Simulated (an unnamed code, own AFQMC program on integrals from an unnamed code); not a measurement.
# WH (quartet): quantum Monte Carlo beside coupled cluster at distance W1–H2 = 2.337 Å, def2-TZVP

Aim: compute WH (quartet) with auxiliary-field quantum Monte Carlo on the same integrals as coupled cluster, and set the energies side by side.

Method: def2-TZVP, frozen cores; program: unnamed code, Gaussian basis, and an in-house AFQMC program on its integrals; all values are calculated.

Plan: PBE (unrestricted); r2SCAN (unrestricted); PBE0 (unrestricted); B3LYP (unrestricted); wB97M-V (unrestricted); B2PLYP (unrestricted); CCSD(T) on UHF; CCSDT(Q) on UHF; CCSD(T) on ROHF; CCSDT(Q) on ROHF; Phaseless AFQMC, CISD trial on ROHF.

6 further runs of the same task are left out: 2 for a known fault of the program, 4 that didn't finish.

### Step 1. The system

The geometry derives from a PBE0/def2-TZVP stationary point (not a proven minimum). One bond is set to the value named and the two fragments are kept rigid. No spin-orbit coupling is included. Elements past krypton take def2 core potentials.

2 atoms, charge 0, spin multiplicity 4.

Atoms are counted from 1 here; the program's logs count them from 0.

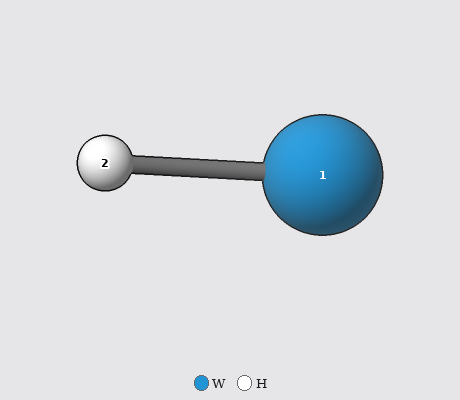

The structure; tungsten blue, hydrogen white; atoms are numbered from 1 in the order of the file.

### Step 2. PBE (unrestricted)

in.yaml reads:

```yaml
crystal:
  periodic: [false, false, false]
  atoms:
    - {symbol: W, position_ang: [0.000000, 0.000000, 0.000000]}
    - {symbol: H, position_ang: [0.000000, 0.000000, 2.337000]}
basis:
  gaussian: {orbitals: def2-TZVP}
magnetization: {spin_polarized: true, initial_magnetization: 3}
hamiltonian: {xc: {name: PBE}}
output: {orbitals: {seedname: orbitals}}
```

Run with:

```console
$ dft run in.yaml --threads 1 --pin off --events-out ev --progress --plain --max-ram 1382MiB
```

What it wrote:

```text
Functional definition: PBE
  name "PBE"
  cite "Perdew, Burke & Ernzerhof, Phys. Rev. Lett. 77, 3865 (1996) doi:10.1103/PhysRevLett.77.3865"
  parent pbe
  parameter kappa = 0.804
  parameter beta = 0.06672455060314922
  exchange = pbe_x(kappa = kappa, mu = beta*pi^2/3)
  correlation = pbe_c(beta = beta)
368 factors; their error is unknown
mean field evaluation 1: about -1835.3498 eV, gradient 1.1e1 eV
mean field evaluation 2: about -1834.2246 eV, gradient 1.7e1 eV
mean field evaluation 4: about -1836.2684 eV, gradient 3.6e0 eV
mean field evaluation 8: about -1836.4246 eV, gradient 3.4e-2 eV
mean field evaluation 16: about -1836.7243 eV, gradient 5.3e-1 eV
mean field evaluation 32: about -1836.7431 eV, gradient 2.0e-5 eV
mean field evaluation 64: about -1836.1143 eV, gradient 5.7e-3 eV
mean field evaluation 96: about -1835.7043 eV, gradient 2.3e0 eV
mean field evaluation 128: about -1836.4195 eV, gradient 3.1e-5 eV
mean field evaluation 160: about -1836.5588 eV, gradient 1.3e0 eV
mean field evaluation 192: about -1833.5600 eV, gradient 8.1e0 eV
mean field evaluation 224: about -1835.4388 eV, gradient 7.7e-1 eV
mean field -1836.74309736 eV, -67.4990638388 hartree, gradient 9.0e-6 eV, S^2 4.644202; 22 other end points of the search recorded, 0 dependent functions left out
reference -1836.74312869 eV, -67.4990649902 hartree; 9, 6 occupied and 37, 40 virtual orbitals, 368 factors
Total energy: -1836.74312869 eV, -67.4990649902 hartree
```

It took 16 s on 1 thread of Arm Neoverse V2, shared host.

From the report: ⟨S²⟩ of the determinant 4.644 (pure quartet: 3.75). The determinant is far from a pure spin state, so its energy mixes those of several spin states (harmless only where they are near-degenerate, as at dissociation).

### Step 3. r2SCAN (unrestricted)

in.yaml: that of step 2 with these lines changed.

```diff
@@ -8,3 +8,2 @@
 magnetization: {spin_polarized: true, initial_magnetization: 3}
-hamiltonian: {xc: {name: PBE}}
-output: {orbitals: {seedname: orbitals}}
+hamiltonian: {xc: {name: r2SCAN}}
```

Same command.

What it wrote, cut to the lines that bear on the results:

```text
Functional definition: r2SCAN
  name "r2SCAN"
  cite "Furness, Kaplan, Ning, Perdew & Sun, J. Phys. Chem. Lett. 11, 8208 (2020) doi:10.1021/acs.jpclett.0c02405"
  cite "Furness, Kaplan, Ning, Perdew & Sun, J. Phys. Chem. Lett. 11, 9248 (2020) doi:10.1021/acs.jpclett.0c03077"
  parent r2scan
[...]
368 factors; their error is unknown
[...]
mean field -1836.95709595 eV, -67.5069281418 hartree, gradient 3.8e-6 eV, S^2 4.806583; 20 other end points of the search recorded, 0 dependent functions left out
reference -1836.95711257 eV, -67.5069287529 hartree; 9, 6 occupied and 37, 40 virtual orbitals, 368 factors
Total energy: -1836.95711257 eV, -67.5069287529 hartree
```

It took 41 s on 1 thread of Arm Neoverse V2, shared host.

From the report: ⟨S²⟩ of the determinant 4.807 (pure quartet: 3.75). The determinant is far from a pure spin state, so its energy mixes those of several spin states (harmless only where they are near-degenerate, as at dissociation).

### Step 4. PBE0 (unrestricted)

in.yaml: that of step 3 with these lines changed.

```diff
@@ -8,2 +8,3 @@
 magnetization: {spin_polarized: true, initial_magnetization: 3}
-hamiltonian: {xc: {name: r2SCAN}}
+hamiltonian: {xc: {name: PBE0}}
+output: {orbitals: {seedname: orbitals}}
```

The command is unchanged.

What it wrote, cut to the lines that bear on the results:

```text
Functional definition: PBE0
  name "PBE0"
  cite "Adamo & Barone, J. Chem. Phys. 110, 6158 (1999) doi:10.1063/1.478522"
  cite "Perdew, Burke & Ernzerhof, Phys. Rev. Lett. 77, 3865 (1996) doi:10.1103/PhysRevLett.77.3865"
  parent pbe
[...]
444 factors; their error is unknown
[...]
mean field -1835.52244506 eV, -67.4542056941 hartree, gradient 8.6e-6 eV, S^2 4.720462; 13 other end points of the search recorded, 0 dependent functions left out
reference -1835.52246866 eV, -67.4542065614 hartree; 9, 6 occupied and 37, 40 virtual orbitals, 444 factors
Total energy: -1835.52246866 eV, -67.4542065614 hartree
```

Wall time 7 s (1 thread of Arm Neoverse V2, shared host).

From the report: ⟨S²⟩ of the determinant 4.720 (pure quartet: 3.75). The determinant is far from a pure spin state, so its energy mixes those of several spin states (harmless only where they are near-degenerate, as at dissociation).

### Step 5. B3LYP (unrestricted)

in.yaml: that of step 4 with these lines changed.

```diff
@@ -8,3 +8,2 @@
 magnetization: {spin_polarized: true, initial_magnetization: 3}
-hamiltonian: {xc: {name: PBE0}}
-output: {orbitals: {seedname: orbitals}}
+hamiltonian: {xc: {name: B3LYP}}
```

The command is unchanged.

What it wrote, cut to the lines that bear on the results:

```text
Functional definition: B3LYP
  name "B3LYP"
  cite "Stephens, Devlin, Chabalowski & Frisch, J. Phys. Chem. 98, 11623 (1994) doi:10.1021/j100096a001"
  cite "Becke, Phys. Rev. A 38, 3098 (1988) doi:10.1103/PhysRevA.38.3098"
  cite "Lee, Yang & Parr, Phys. Rev. B 37, 785 (1988) doi:10.1103/PhysRevB.37.785"
  cite "Vosko, Wilk & Nusair, Can. J. Phys. 58, 1200 (1980) doi:10.1139/p80-159"
[...]
437 factors; their error is unknown
[...]
mean field -1836.64392628 eV, -67.4954193687 hartree, gradient 4.6e-6 eV, S^2 4.581090; 10 other end points of the search recorded, 0 dependent functions left out
reference -1836.64410374 eV, -67.4954258905 hartree; 9, 6 occupied and 37, 40 virtual orbitals, 437 factors
Total energy: -1836.64410374 eV, -67.4954258905 hartree
```

It took 8 s on 1 thread of Arm Neoverse V2, shared host.

From the report: ⟨S²⟩ of the determinant 4.581 (pure quartet: 3.75). The determinant is far from a pure spin state, so its energy mixes those of several spin states (harmless only where they are near-degenerate, as at dissociation).

### Step 6. wB97M-V (unrestricted)

in.yaml: that of step 5 with these lines changed.

```diff
@@ -8,2 +8,3 @@
 magnetization: {spin_polarized: true, initial_magnetization: 3}
-hamiltonian: {xc: {name: B3LYP}}
+hamiltonian: {xc: {name: wB97M-V}}
+output: {orbitals: {seedname: orbitals}}
```

The command is unchanged.

What it wrote, cut to the lines that bear on the results:

```text
Functional definition: wB97M-V
  name "wB97M-V"
  cite "Mardirossian & Head-Gordon, J. Chem. Phys. 144, 214110 (2016) doi:10.1063/1.4952647"
  cite "Becke, J. Chem. Phys. 107, 8554 (1997) doi:10.1063/1.475007"
  cite "Vydrov & Van Voorhis, J. Chem. Phys. 133, 244103 (2010) doi:10.1063/1.3521275"
  # Of w^i u^j: cxij and so on, Table III.
[...]
  gx(w, u) = 1 - cx + cx01*u + cx10*w
  gss(w, u) = css00 + css04*u^4 + css10*w + css20*w^2 + css43*w^4*u^3
  gos(w, u) = cos00 + cos10*w + (cos20 + cos21*u)*w^2 + (cos60 + cos61*u)*w^6
[...]
      + integral(e_c_pw_mod_opposite_spin*gos(b97_w_opposite, b97_u_opposite)) + vv10(b, c)
412 factors; their error is unknown
98 factors; integrals over basis functions are off by at most 2.7e-5 eV
[...]
mean field -1833.13951048 eV, -67.3666344636 hartree, gradient 4.9e-6 eV, S^2 4.515660; 11 other end points of the search recorded, 0 dependent functions left out
reference -1833.13954697 eV, -67.3666358047 hartree; 9, 6 occupied and 37, 40 virtual orbitals, 412 factors
Total energy: -1833.13954697 eV, -67.3666358047 hartree
```

Wall time 38 s (1 thread of Arm Neoverse V2, shared host).

From the report: ⟨S²⟩ of the determinant 4.516 (pure quartet: 3.75). The determinant is far from a pure spin state, so its energy mixes those of several spin states (harmless only where they are near-degenerate, as at dissociation).

### Step 7. B2PLYP (unrestricted)

in.yaml: that of step 6 with these lines changed.

```diff
@@ -8,3 +8,3 @@
 magnetization: {spin_polarized: true, initial_magnetization: 3}
-hamiltonian: {xc: {name: wB97M-V}}
-output: {orbitals: {seedname: orbitals}}
+hamiltonian: {xc: {name: B2PLYP}}
+correlation: {electrons: outside_noble_gas}
```

Launched as before.

What it wrote, cut to the lines that bear on the results:

```text
Functional definition: B2PLYP
  name "B2PLYP"
  cite "Grimme, J. Chem. Phys. 124, 034108 (2006) doi:10.1063/1.2148954"
  cite "Becke, Phys. Rev. A 38, 3098 (1988) doi:10.1103/PhysRevA.38.3098"
  cite "Lee, Yang & Parr, Phys. Rev. B 37, 785 (1988) doi:10.1103/PhysRevB.37.785"
[...]
420 factors; integrals over basis functions are off by at most 1.1e-3 eV
[...]
mean field -1829.31727291 eV, -67.2261698238 hartree, gradient 4.2e-11 eV, S^2 4.722330; 17 other end points of the search recorded, 0 dependent functions left out
4 core orbitals not correlated: weight in the atoms' cores, before any rotation towards them, 1.000 or more for the frozen orbitals, at most 0.000 for the correlated occupied ones
reference -1829.31738369 eV, -67.2261738946 hartree; 5, 2 occupied and 37, 40 virtual orbitals, 420 factors
second order -3.18292213 eV of doubles, -0.00000000 eV of singles
Total energy: -1830.17677266 eV, -67.2577558569 hartree
```

It took 21 s on 1 thread of Arm Neoverse V2, shared host.

From the report: ⟨S²⟩ of the determinant 4.722 (pure quartet: 3.75). The determinant is far from a pure spin state, so its energy mixes those of several spin states (harmless only where they are near-degenerate, as at dissociation).

### Step 8. CCSD(T) on UHF

in.yaml: that of step 7 with these lines changed.

```diff
@@ -8,3 +8,2 @@
 magnetization: {spin_polarized: true, initial_magnetization: 3}
-hamiltonian: {xc: {name: B2PLYP}}
-correlation: {electrons: outside_noble_gas}
+correlation: {method: ccsd_t, electrons: outside_noble_gas, hamiltonian_folder: ham}
```

Same command.

What it wrote, cut to the lines that bear on the results:

```text
Functional definition: HF
  name "HF"
  cite "Fock, Z. Phys. 61, 126 (1930) doi:10.1007/BF01340294"
  parent pbe
[...]
420 factors; integrals over basis functions are off by at most 1.1e-3 eV
[...]
mean field -1818.69571130 eV, -66.8358346340 hartree, gradient 2.5e-6 eV, S^2 4.865572; 36 other end points of the search recorded, 0 dependent functions left out
determinant -1818.69571130 eV, -66.8358346340 hartree, with singles and doubles -1821.66458353 eV, -66.9449386761 hartree
determinant -1818.68311188 eV, -66.8353716138 hartree, with singles and doubles -1821.70154921 eV, -66.9462971398 hartree
determinant -1818.62364146 eV, -66.8331861161 hartree, with singles and doubles -1821.46208987 eV, -66.9374971715 hartree
determinant -1818.52639631 eV, -66.8296124231 hartree, with singles and doubles -1821.53003819 eV, -66.9399942260 hartree
[...]
determinant -1817.66131089 eV, -66.7978211199 hartree, with singles and doubles -1820.61942091 eV, -66.9065296582 hartree
determinant -1817.59658914 eV, -66.7954426397 hartree, with singles and doubles -1820.68660456 eV, -66.9089986118 hartree
determinant -1816.96323946 eV, -66.7721674683 hartree, with singles and doubles -1820.27030479 eV, -66.8936998777 hartree
4 core orbitals not correlated: weight in the atoms' cores, before any rotation towards them, 0.999 or more for the frozen orbitals, at most 0.000 for the correlated occupied ones
reference -1818.68311188 eV, -66.8353716138 hartree; 5, 2 occupied and 37, 40 virtual orbitals, 420 factors
second order -2.26676729 eV of doubles, -0.00000000 eV of singles
cycle   1  -3.12713633 eV  change   -7.5e-7 eV  update   4.0e-6
perturbative correction -0.33006888 eV, -0.0121298074 hartree
WARN: the results are in doubt because among natural orbitals the method converges to other amplitudes
Total energy: -1822.14031708 eV, -66.9624215617 hartree
In doubt: among natural orbitals the method converges to other amplitudes
```

It took 20 s on 1 thread of Arm Neoverse V2, shared host.

From the report: ⟨S²⟩ of the determinant 4.887 (pure quartet: 3.75); correlation -3.4572 eV; T1 0.102; largest double amplitude 0.24. The determinant is far from a pure spin state, so its energy mixes those of several spin states (harmless only where they are near-degenerate, as at dissociation). The program marks this result as in doubt; its last lines say why.

This run also writes the integrals to the folder ham.

(Part 1 of 2 ends here.)
